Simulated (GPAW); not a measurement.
Input

```
from ase import Atoms
from ase.dft.bandgap import bandgap
from ase.io import write
from ase.units import Bohr, GPa
from gpaw import GPAW, PW
from gpaw.elf import elf_from_dft_calculation

atoms = Atoms(['Si', 'Si', 'C', 'C'],
              cell=[[3.076, 0.0, 0.0],
                    [-1.538, 2.663894142, 0.0],
                    [0.0, 0.0, 5.048]],
              scaled_positions=[[0.6666666667, 0.3333333333, 0.5],
                                [0.3333333333, 0.6666666667, 0.0],
                                [0.6666666667, 0.3333333333, 0.885],
                                [0.3333333333, 0.6666666667, 0.385]],
              pbc=True)

calc = GPAW(mode=PW(680),
            xc='revPBE',
            kpts={'size': (5, 5, 3), 'gamma': True},
            occupations={'name': 'fermi-dirac', 'width': 0.01},
            nbands=18,
            convergence={'density': 1e-05, 'energy': 1e-05},
            maxiter=150,
            txt='gpaw.txt')
atoms.calc = calc
energy = atoms.get_potential_energy()
forces = atoms.get_forces()
stress = atoms.get_stress()
calc.write('gs.gpw')
write('result.traj', atoms)
print(f'Energy: {energy:.6f} eV')
print('Forces (eV/A):')
print(forces.round(4))
print('Stress (GPa):', (stress / GPa).round(3))
print('Fermi level:', round(calc.get_fermi_level(), 4), 'eV')
print(f'Gap: {bandgap(calc)[0]:.4f} eV, direct: {bandgap(calc, direct=True)[0]:.4f} eV')

# fields on the real-space grid
write('density.cube', atoms, data=calc.get_pseudo_density() * Bohr**3)
write('potential.cube', atoms, data=calc.get_electrostatic_potential())
write('elf.cube', atoms, data=elf_from_dft_calculation(calc).data)
```

Command:

```sh
OMP_NUM_THREADS=1 python run.py
```

Below, planes, directions and counts refer to the conventional cell (a = 3.08 Å, b = 3.08 Å, c = 5.05 Å, α = 90.00°, β = 90.00°, γ = 120.00°).

Space group P6₃mc; not relaxed (largest force 0.8 eV/Å); computed pressure about 8 GPa in this cell.

Level of theory: GPAW, Kohn-Sham DFT of a periodic cell, revPBE, GPAW PAW data sets (gpaw-data 1.2.1).

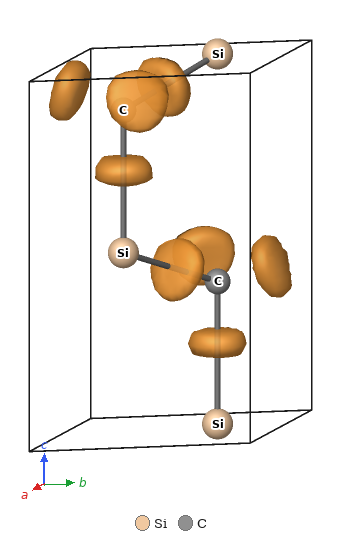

SiC. Isosurface of the electron localisation function at 0.85 (orange), seen slightly off an axis. Only the valence region is drawn (cores and ρ < 0.01 e/Å³ removed). Sticks mark near contacts.

Describe the localisation domains.

Answer. The ELF exceeds this value in eight regions between bonded C–Si atoms (shared pairs), counted in one cell of 4 atoms. Any copies at cell faces, edges or corners count once. Along the contacts the grid gives the following. Si–C (1.87 Å): the ELF peaks at about 0.90 between the atoms, as expected for a shared electron pair. Si–C (1.94 Å): the ELF peaks at about 0.90 between the atoms (a covalent bond).

A run of the GPAW calculation behind this (4 atoms in its input) took 6.7 s (wall time) on one thread of Arm Neoverse V2. The host was shared with other jobs.
